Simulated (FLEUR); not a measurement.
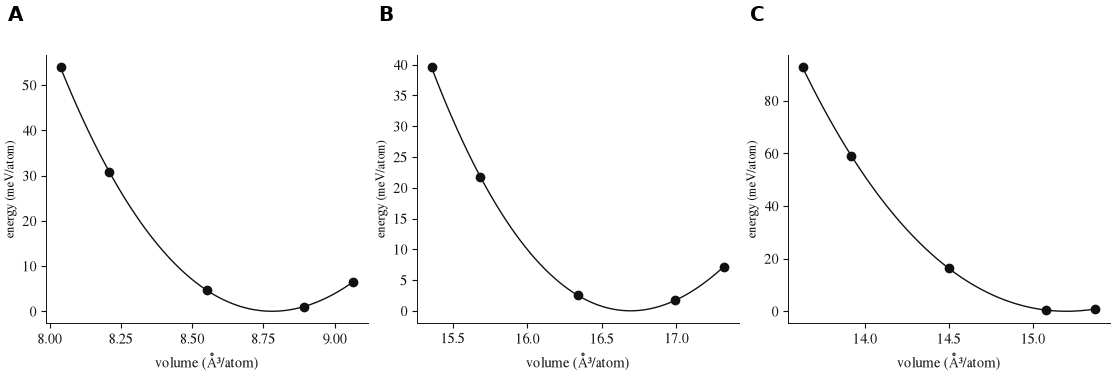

Each panel shows the energy against volume for one of these solids: TiAl, P4/mmm (No. 123); TiB₂, P6/mmm (No. 191); YN, Fm-3m (No. 225).

Calculation (FLEUR MaX-R8.1 (later development tree)): all-electron LAPW DFT, no spin polarisation; energies at scaled volumes of the given cell, shape and fractions fixed, counted from the fit's minimum, third-order Birch-Murnaghan fit. Level: BLYP.

> Which panel belongs to which solid?

A is TiB₂ (energy from 1.04 meV/atom to 53.90 meV/atom, V0 8.781 Å³/atom, B0 238 GPa); B is TiAl (energy from 1.69 meV/atom to 39.56 meV/atom, V0 16.69 Å³/atom, B0 104 GPa); C is YN (energy from 0.45 meV/atom to 92.60 meV/atom, V0 15.2 Å³/atom, B0 148 GPa).

For TiAl, limits of the calculation: shape and atomic fractions are frozen while scaling, which makes layered, chain and framework solids too stiff.

For TiB₂, limits of the calculation: shape and atomic fractions are frozen while scaling, which makes layered, chain and framework solids too stiff.
